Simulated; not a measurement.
# Where the states of GaS monolayer stretched by 4 % lie

GaS monolayer stretched by 4 %, a = 3.728 Å in the plane. Computed with PBEsol (a plane-wave cutoff of 420 eV and 12 × 12 × 1 k-points). The curves are smoothed (Gaussian, σ = 0.18 eV). Zero is the top of the valence band.

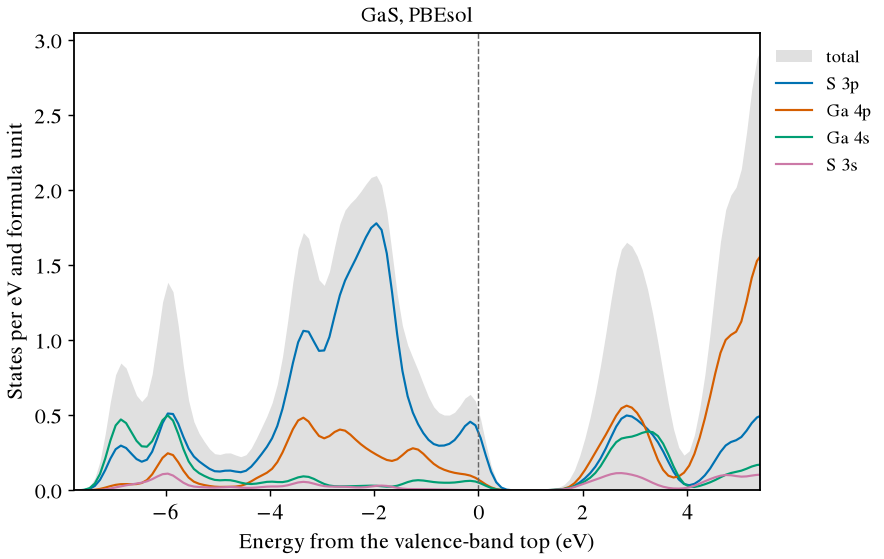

The uppermost 1 eV of the filled states is mainly S 3p (66 %) with Ga 4p (21 %) and Ga 4s (10 %). Above the gap of 1.6 eV, the first 1.5 eV of empty states are a mix of Ga 4p (35 %), S 3p (28 %) and Ga 4s (21 %). The tallest filled peak in the plot stands near −2.0 eV and is mainly S 3p (85 %) with Ga 4p (11 %). The upper valence band spans 7.2 eV and holds 7 electrons per formula unit.

PBEsol as a rule gives too small a gap.

Measured cost: 8.7 s on 4 threads of Arm Neoverse V2, shared host (SCF, states at listed k-points and DOS, PBEsol, GaS, 4 atoms, k-mesh 12×12×1, cutoff 420 eV).
